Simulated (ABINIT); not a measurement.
# The band structure of CaS

Oldhamite (CaS) (space group Fm3̄m, No. 225), with a = 5.686 Å. The plot shows bands calculated in ABINIT with the PBE functional (a plane-wave cutoff of 762 eV). Dots are the computed points. Zero is the top of the valence band.

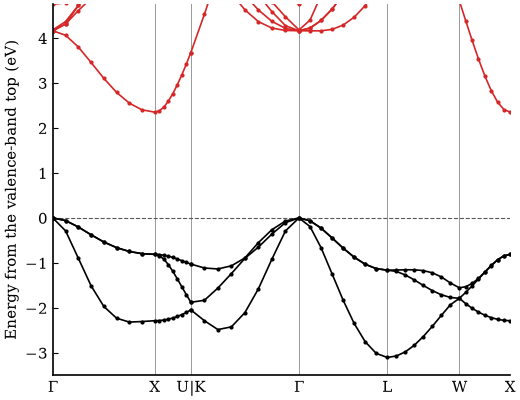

Along this path the valence-band top lies at Γ and the conduction-band bottom at X. The gap between them is 2.35 eV and indirect; the smallest vertical gap is 3.16 eV, at X. The uppermost set of filled bands, three in number, spans 3.1 eV on these lines. Gaps from PBE tend to fall short of measured ones, often by a third or more.

```
point  highest filled (eV)  lowest empty (eV)  difference (eV)
    Γ                 0.00               4.16             4.16
    X                −0.81               2.35             3.16
    U                −1.02               3.68             4.70
    K                −1.02               3.68             4.70
    L                −1.16               5.23             6.39
    W                −1.55               4.83             6.38
```

Some of these levels lie outside the frame of the plot.

Wall times in the study that this comes from, which may hold more runs than are used here (ABINIT, PBE, CaS, 2 atoms, cutoff 28 Ha), all on 4 MPI ranks of Intel Xeon Platinum 8488C (Sapphire Rapids), shared host:

| run | k-mesh | wall time |
| --- | --- | --- |
| SCF | 6×6×6 | 6 s |
| bands | – | 9.9 s |

Each time is that of one step. Some steps read the files of earlier runs, which need not all be listed here.
